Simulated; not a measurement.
**Single-point calculation of TiB**

The run: single-point calculation of TiB (R3m, 2 atoms in the cell). Method and program: DFT PBEsol, scalar-relativistic, plane waves, PAW, no spin polarisation.

The structure derives from an entry of the Crystallography Open Database. It belongs to a series of runs on one base structure; here: ratio of the length along [111] to the lengths across it x 0.93, volume and fractional coordinates fixed. Figures and captions count atoms from 1; the log counts them from 0 in places.

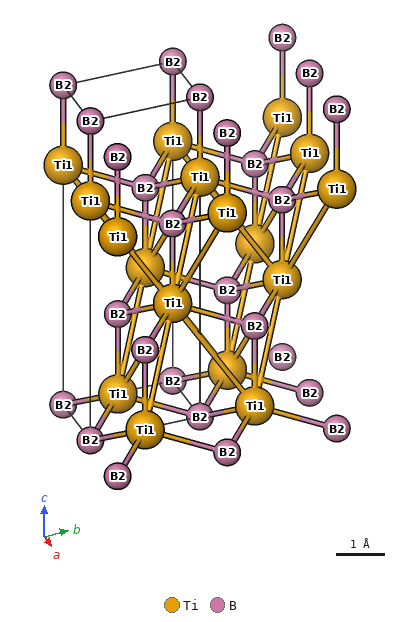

*The input geometry (ball-and-stick view of the cell 3 times as large as that of the calculation, set on its symmetry axes, repeated 2 × 2 × 1, seen slightly off an axis; atoms are numbered from 1 in the order of the input). An atom can appear more than once, as a periodic image.*

### The input
```yaml
crystal:
  lattice:
    - [-0.1004473577, 2.0519960225, 2.0519960225]
    - [2.0519960225, -0.1004473577, 2.0519960225]
    - [2.0519960225, 2.0519960225, -0.1004473577]
  atoms:
    - { symbol: Ti, position: [0.75, 0.75, 0.75] }
    - { symbol: B, position: [0.0, 0.0, 0.0] }
basis:
  ecutwfc: 420
kpoints:
  mp_grid: { grid: [22, 22, 22] }
hamiltonian:
  xc: pbesol
scf:
  occupations: { method: gaussian, width: 0.15 }
output:
  forces: true
  stress: true
  eigenvalues: true
  write_density: true
  write_potential: true
  elf: true
  volumetric_format: npy
```

Command:
```bash
dft run input.yaml --threads 1 --pin off --max-ram 2560MiB --backend cpu --events-out ev --progress --plain --runs-dir out
```

### What the program printed
```
Engine: dft, aarch64-unknown-linux-gnu
Pseudopotentials: kind: paw
Pseudopotential: Ti, paw, valence charge 12, recommended cutoff 420 eV (normal), Ti.paw
Pseudopotential: B, paw, valence charge 3, recommended cutoff 420 eV (normal), B.paw
Functional definition: PBEsol
  exchange = pbesol_x
  correlation = pbesol_c
Crystal: 2 atoms, lattice volume = 18.548 Å³
Basis set: ecut = 420 eV, 349 PW (Γ), exchange–correlation on 40×40×40 points (8 copies of the dense FFT grid, shifted against one another)
Bands: 12, of which v1, the nominal top of the filled ones, is band 8 counted from 1 (7 counted from 0)
Symmetry: 6 space group operations
Space group: R3m (ITA 160), of the structure as read, at distance tolerance 2.6e-5 Å
k-points: 1024 of 10648 (time reversal used)
Non-local potential: Ti, projectors of the file, l = 0: 3, l = 1: 2, l = 2: 3, l = 3: 1
Non-local potential: B, projectors of the file, l = 0: 2, l = 1: 2, l = 2: 1
PAW form: soft (Blöchl's): semilocal exchange-correlation on the pseudo side does not see the compensation charge
PAW frozen core: Ti, regenerated for the run's functional, and the local potential with it (the file was generated under x = pbe(κ = 0.804, μ = 0.2195149727645171), c = pbe(β = 0.06672455060314922))
PAW frozen core: B, regenerated for the run's functional, and the local potential with it (the file was generated under x = pbe(κ = 0.804, μ = 0.2195149727645171), c = pbe(β = 0.06672455060314922))
PAW one-centre angular grid: Ti, 590 points (default); XC on 64 Gauss nodes
PAW one-centre angular grid: B, 110 points (default); XC on 64 Gauss nodes
Initial density: superposition of atomic densities (neutral atoms: chi_scale 0, normalization atom), corrected by the library's trained network
Initial wavefunctions: pseudopotential atomic-orbital guess
Functional: x = pbesol(κ = 0.804, μ = 0.12345679012345678), c = pbesol(β = 0.046)
SCF iter   1: F=—  HF=-2622.190753 eV  |F-HF|=—  |Δ(HF+E_count)|=         —  Δρ=1.12e-2  dr2=2.19e-2  ethr=1.77e-3  ⟨swp⟩=4.8  Hψ=63959  notcnv=0
preconditioner: auto → none  [metal: Δε(μ)=0.007 eV  Ē_g=7.987 eV  σ=0.150 eV  W_gap=0.03  n_scr=6 (ndim 8)  ℏωp=22.8 eV  f_vac=0.000  D(μ)=1.00/eV (n_scr^D=14)  sad-step TF]
SCF iter   2: F=—  HF=-2622.187614 eV  |F-HF|=—  |Δ(HF+E_count)|=   3.14e-3  Δρ=7.29e-3  dr2=9.78e-3  ethr=1.46e-4  ⟨swp⟩=1.0  Hψ=20480  notcnv=0
SCF iter   3: F=—  HF=-2622.185179 eV  |F-HF|=—  |Δ(HF+E_count)|=   2.44e-3  Δρ=5.37e-4  dr2=2.21e-5  ethr=6.52e-5  ⟨swp⟩=2.0  Hψ=15696  notcnv=0
SCF iter   4: F=—  HF=-2622.185183 eV  |F-HF|=—  |Δ(HF+E_count)|=   3.67e-6  Δρ=1.21e-4  dr2=1.40e-6  ethr=1.47e-7  ⟨swp⟩=2.0  Hψ=19143  notcnv=0
SCF iter   5: F=—  HF=-2622.185183 eV  |F-HF|=—  |Δ(HF+E_count)|=   1.28e-7  Δρ=4.39e-5  dr2=2.41e-7  ethr=9.36e-9  ⟨swp⟩=2.0  Hψ=18412  notcnv=0
SCF iter   6: F=-2622.185182 eV  HF=-2622.185182 eV  |F-HF|=1.81e-9  |Δ(HF+E_count)|=   8.04e-8  Δρ=6.33e-6  dr2=3.95e-9  ethr=6.67e-10  ⟨swp⟩=9.1  Hψ=77917  notcnv=0
SCF 1 converged in 6 iterations: F = -2622.185182 eV  dr2 = 3.95e-9
  greatest PAW one-centre occupation: 0.999 electrons in one spin orbital (limit 2), on the Ti atom at site 0 (counted from 0), in its partial waves of l = 0
```

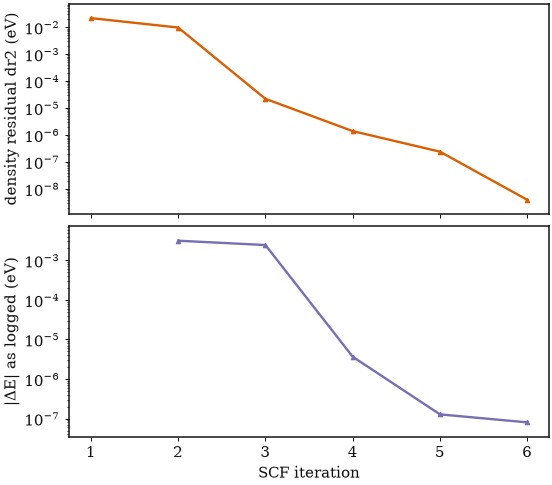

*Convergence of the self-consistent field: density residual dr2 and size of the energy change against the SCF iteration.*

The residual falls at every step.

```
SCF converged after 6 iterations
Free energy (F): -2622.185182 eV
Harris-Foulkes:  -2622.185182 eV  (|F-HF|=1.81e-9)
Internal energy: -2622.174020 eV  (E = F + TS)
E sigma→0 (E₀):  -2622.179601 eV
Entropy (-TS):   -0.011163 eV (-5.581 meV/atom)
Fermi energy:    15.186568 eV
--- Per-component energies (eV) ---
  E_band       = -88.126286
  E_kinetic    = 342.777828
  E_local      = -801.781134  (includes V_loc(G=0)·N_el)
  E_nonlocal   = 28.244781
  E_hartree    = 344.834069
  E_xc         = -134.445908
  E_vxc        = -167.156806  (∫ρ·V_xc dr)
  E_paw        = -1102.368874  (= ΣΔE_a)
  E_vpaw       = -179.878050  (= ΣTr[D̂ρ^β])
  E_aug_tail   = 0.000105  (compensation charges beyond the density's cutoff)
  E_ewald      = -1299.588984
  E_core_change = 0.154095  (= ΣΔE_core)
  E_smearing   = -0.011163  (= −TS)
  E_closure    = -0.000000  (closes the sum)
  Σ components = -2622.185182   (vs F -2622.185182, Δ=0.00e0)
--- Forces (eV/Å), atoms counted from 1 ---
  atom   1  Ti    -1.64654413    -1.64654413    -1.64654413
  atom   2  B      1.64652889     1.64652889     1.64652889
  max |Σ_I F_I| component: 1.52e-5 eV/Å
--- Stress (GPa, compression-positive) ---
      113.860280      13.459252      13.459252
       13.459252     113.860280      13.459252
       13.459252      13.459252     113.860280
  P = ⅓ Tr σ = 113.8603 GPa (1138.603 kbar)
--- Band table (eV; the first three rows and the last of 1024) ---
  k-point 0: bands = ["-39.3837", "-15.6263", "-15.6138", "-15.6138", "6.2816", "13.0111", "13.0111", "13.6920", "18.4825", "18.4825", "27.3297", "27.8129"]
  k-point 1: bands = ["-39.3815", "-15.6356", "-15.6235", "-15.6154", "6.3382", "12.9995", "13.0340", "13.7073", "18.4542", "18.4651", "27.3866", "27.7339"]
  k-point 2: bands = ["-39.3748", "-15.6818", "-15.6328", "-15.6201", "6.5055", "12.9602", "13.0996", "13.7574", "18.3798", "18.4207", "27.2986", "27.7086"]
  k-point 1023: bands = ["-39.2255", "-16.5360", "-15.7809", "-15.7809", "9.7909", "13.3872", "13.8107", "13.8107", "19.5709", "19.5709", "21.0274", "24.7924"]
```

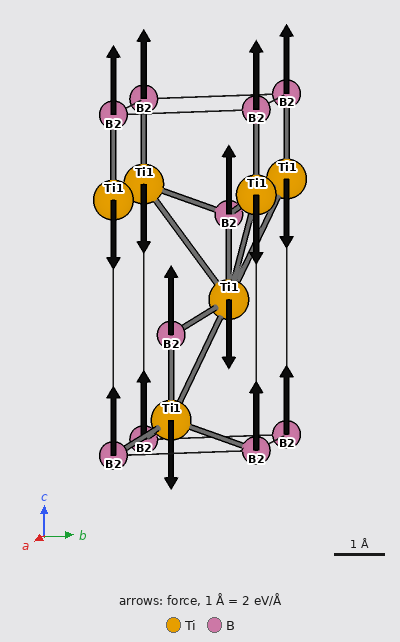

*Forces on the atoms as black arrows (ball-and-stick view of the cell 3 times as large as that of the calculation, set on its symmetry axes, seen slightly off an axis; atoms are numbered from 1 in the order of the input).*

The largest act on Ti1 (2.85 eV/Å); B2 (2.85 eV/Å). The geometry is not a stationary point of this energy.

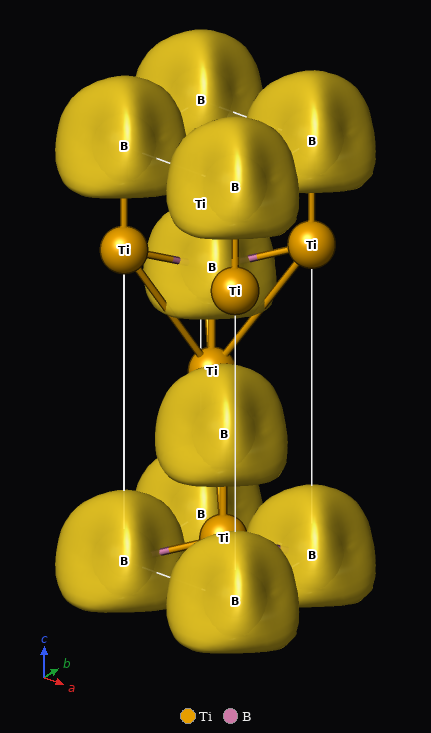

*Isosurface of the ELF at 0.55 (yellow), seen at an oblique angle. Core shells and regions of very low density are left out. Sticks mark near contacts. The outline is the cell set on symmetry axes.*

Values along the shortest contacts: Ti–B (1.73 Å): the ELF is about 0.40 at the midpoint. Ti–Ti (2.90 Å): the ELF peaks at about 0.65 between the atoms. In a PAW calculation such maps are meaningful between the atoms, not at the nuclei.

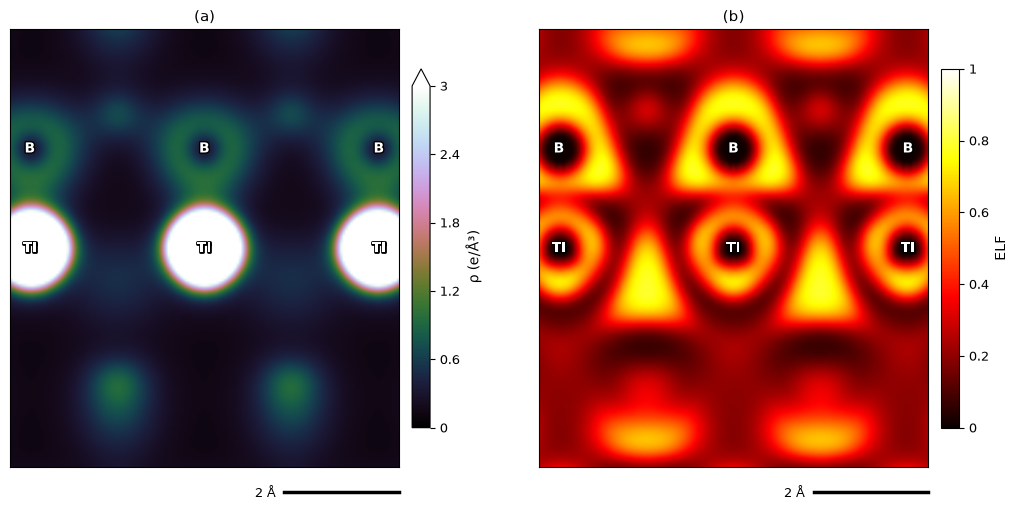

*(a) valence charge density (pseudo); (b) ELF on the (010) plane of the conventional cell.*

The section cuts through Ti and B sites. Ti–B (1.73 Å): the density is about 1.2 e/Å³ at the midpoint, with its minimum of 0.99 e/Å³ about 1.1 Å from Ti; the ELF is about 0.40 at the midpoint. Away from the nuclei the density in this plane falls to 0.13 e/Å³ at its lowest. The strong features right at Ti lie inside the PAW spheres (semicore, d or f shells) and say nothing about bonding.

### Results in brief

```json
{"quantity": "outcome", "value": "converged"}
{"quantity": "space group (tolerance 0.01 Å)", "value": "R3m (160)"}
{"quantity": "electrons treated", "value": "15"}
{"quantity": "free energy", "value": "−2622.1852 eV"}
{"quantity": "Fermi energy", "value": "15.187 eV"}
{"quantity": "gap on the k-point mesh", "value": "none (metallic)"}
{"quantity": "pressure", "value": "113.86 GPa"}
{"quantity": "largest force (length of the vector)", "value": "2.852 eV/Å"}
{"quantity": "hardware", "value": "1 thread of Arm Neoverse N1, 24 GiB of memory available, shared host"}
{"quantity": "wall time", "value": "56 s"}
{"quantity": "peak memory", "value": "0.55 GiB"}
```

### Remarks

The cell is under a pressure of 114 GPa at this level, so it is not at its equilibrium volume.
